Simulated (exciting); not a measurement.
**A series of single points on YHg$_{2}$**

System: YHg$_{2}$ (3 atoms in the cell).
Method: Kohn-Sham DFT of a periodic cell, PBEsol, all-electron LAPW+lo, shipped species files, no spin polarisation (exciting sodium).

The 7 runs differ only in the geometry, by an even scaling of the cell at fixed fractional positions. The structure derives from an entry of the Crystallography Open Database.

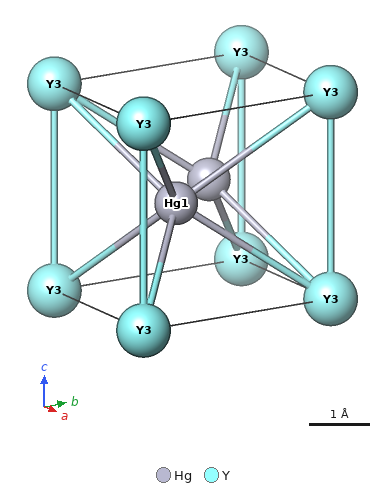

Figure 1. The structure of run 4 (ball-and-stick view of the cell of the calculation, seen slightly off an axis; atoms are numbered from 1 in the order of the input). An atom can appear more than once, as a periodic image.

### Input of run 4
```
<input>
  <title>YHg2</title>
  <structure speciespath="./" tshift="false">
    <crystal scale="1">
      <basevect>9.015883340590 0.000000000000 0.000000000000</basevect>
      <basevect>-4.507941670295 7.807984010591 0.000000000000</basevect>
      <basevect>0.000000000000 0.000000000000 6.682071576677</basevect>
    </crystal>
    <species speciesfile="Hg.xml" rmt="2.3">
      <atom coord="0.666666666700 0.333333333300 0.500000000000"/>
      <atom coord="0.333333333300 0.666666666700 0.500000000000"/>
    </species>
    <species speciesfile="Y.xml" rmt="2.3">
      <atom coord="0.000000000000 0.000000000000 0.000000000000"/>
    </species>
  </structure>
  <groundstate do="fromscratch" ngridk="7 7 8" rgkmax="9" gmaxvr="14" lmaxapw="10" lmaxmat="10" lmaxvr="8" xctype="GGA_PBE_SOL" stype="Fermi Dirac" swidth="0.00183747" nempty="16" ValenceRelativity="iora*" epsengy="1e-05" epspot="1e-05" maxscl="60" tforce="true" outputlevel="normal"/>
</input>
```

Command:
```bash
OMP_NUM_THREADS=1 exciting_smp
```

Lattice vectors (Å) and fractional positions of run 4:
```
   4.771000    0.000000    0.000000
  -2.385500    4.131807    0.000000
   0.000000    0.000000    3.536000
Hg  0.666667  0.333333  0.500000
Hg  0.333333  0.666667  0.500000
Y   0.000000  0.000000  0.000000
```

Run 3 has the same physical settings and fractional positions; its lattice vectors (Å) are:
```
   4.738979    0.000000    0.000000
  -2.369489    4.104076    0.000000
   0.000000    0.000000    3.512268
```

### Results, with one run withheld

| run | volume per atom (Å³) | free energy per atom, from the lowest run given (meV) |
| --- | --- | --- |
| 1 | 21.841 | 28.16 |
| 2 | 22.305 | 12.86 |
| 3 | 22.770 | ? |
| 4 | 23.235 | 0.00 |
| 5 | 23.700 | 1.30 |
| 6 | 24.164 | 6.66 |
| 7 | 24.629 | 15.85 |

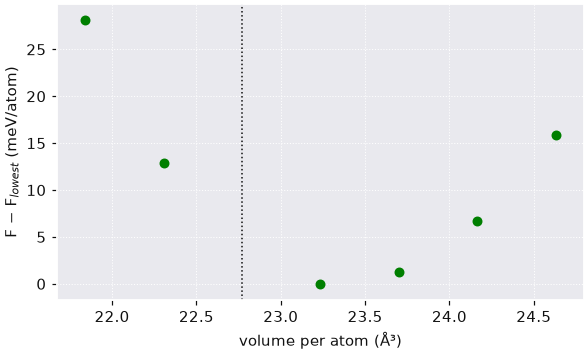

Figure 2. Free energy per atom of the runs given; the dotted line marks run 3.

Fit the runs given and predict run 3.

A cubic polynomial in V^(−2/3) (the Birch–Murnaghan form), fitted to the 6 runs given, misses them by at most 0.05 meV per atom. With x = V^(−2/3) − 0.12266 Å⁻², it reads F = −0.028536 + 416.04 x + 8.8978e+05 x² + 5.1347e+06 x³ (meV per atom). At run 3 it gives 3.70 meV per atom, and the run itself gives 3.72. The fit has its minimum at 23.345 Å³ per atom, where V d²F/dV² gives 81 GPa. Cell shape and fractional positions are held, so this is the stiffness under even scaling; the relaxed bulk modulus wasn't computed.

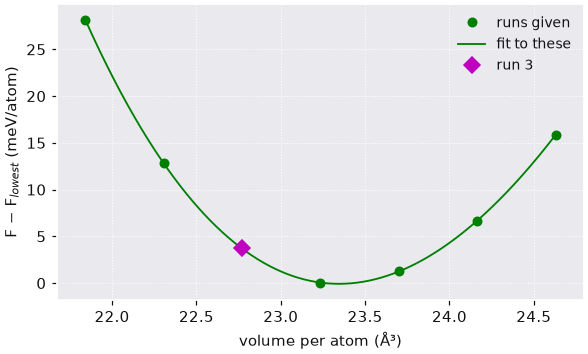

Figure 3. The fit and the withheld run.

### Some lines of the output (run 3)
```
[...]
 Absolute change in total energy   (target) :  0.162509E-03  ( 0.100000E-04)
 Total energy                               :    -42696.71778580
 Fermi energy                               :         0.34573402
 DOS at Fermi energy (states/Ha/cell)       :        48.47412901
 Absolute change in total energy   (target) :  0.693199E-04  ( 0.100000E-04)
 Total energy                               :    -42696.71778155
 Fermi energy                               :         0.34573401
 DOS at Fermi energy (states/Ha/cell)       :        48.47415948
 Absolute change in total energy   (target) :  0.425363E-05  ( 0.100000E-04)
 Total energy                               :    -42696.71778357
 DOS at Fermi energy (states/Ha/cell)       :        48.47416014
 Absolute change in total energy   (target) :  0.202021E-05  ( 0.100000E-04)
 Total energy                               :    -42696.71778457
 DOS at Fermi energy (states/Ha/cell)       :        48.47415968
```

Notes: Spin–orbit coupling is left out, which matters for Hg.

Wall time of the runs with 3 atoms in the input: PBEsol equation of state (6 runs), 4.5 to 5.5 min each; PBEsol single point, 5.2 min. They ran on one thread of Arm Neoverse V1. The times give a sense of scale, and aren't a controlled comparison. The hosts were shared with other jobs.
